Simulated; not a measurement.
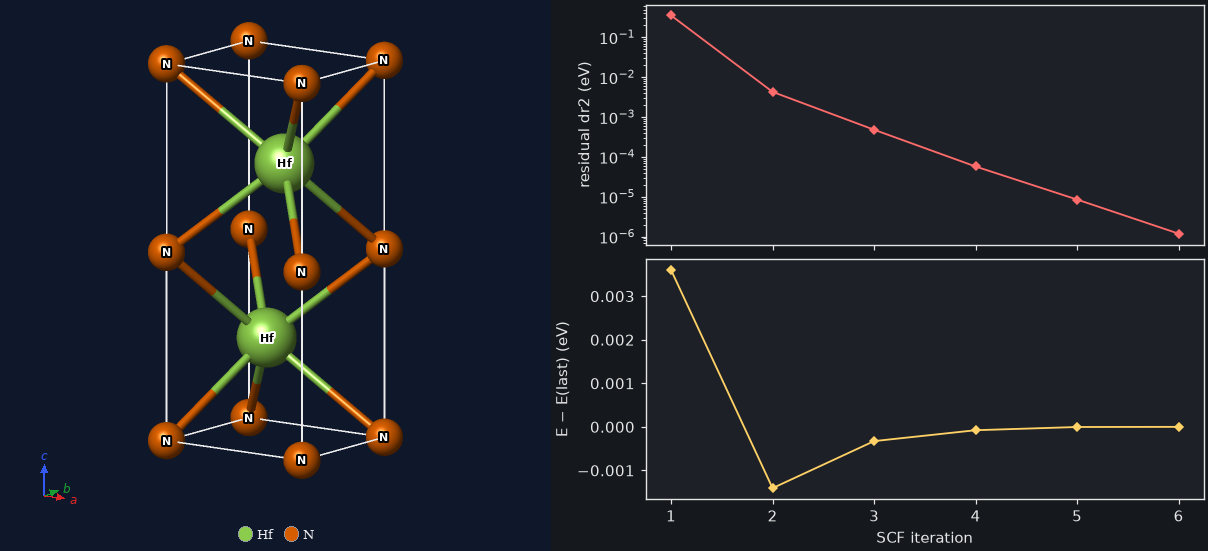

Beside the plot: the structure in its conventional cell.

The plot shows the SCF iterations of a calculation: density residual dr2, Harris–Foulkes energy less its last value.

HfN (4 atoms in the cell), run with an electronic-structure code.

```
crystal:
  lattice:
    - [3.2215385255, 0.0, 0.0]
    - [-1.6107692628, 2.7899342023, 0.0]
    - [0.0, 0.0, 5.5526640095]
  atoms:
    - { symbol: Hf, position: [0.6666666667, 0.3333333333, 0.75] }
    - { symbol: Hf, position: [0.3333333333, 0.6666666667, 0.25] }
    - { symbol: "N", position: [0.0, 0.0, 0.0] }
    - { symbol: "N", position: [0.0, 0.0, 0.5] }
basis:
  ecutwfc: 420
kpoints:
  mp_grid: { grid: [18, 18, 10] }
hamiltonian:
  xc: pbesol
  pseudopotentials: { kind: paw_fr }
scf:
  occupations: { method: gaussian, width: 0.15 }
  mixing: { preconditioner: ldos }
output:
  forces: true
  eigenvalues: true
  stress: true
magnetization:
  noncollinear: true
  spin_orbit: true
```

Launched with:
```bash
dft run input.yaml --threads 2 --pin off --max-ram 5120MiB --backend cpu --events-out ev --progress --plain --runs-dir out
```

Was self-consistency reached?

Answer. It was still iterating, at step 6, when the time limit ended it. The residual is still falling at the last step (down to 1.2 × 10⁻⁶).

Time and hardware: the run behind this (4 atoms in its input) was stopped at its time limit after 1.7 min of wall time on 2 threads of AMD EPYC (Zen 3), with a peak memory of 1.4 GiB. The host was shared, so the time is rough. The program was a development build.
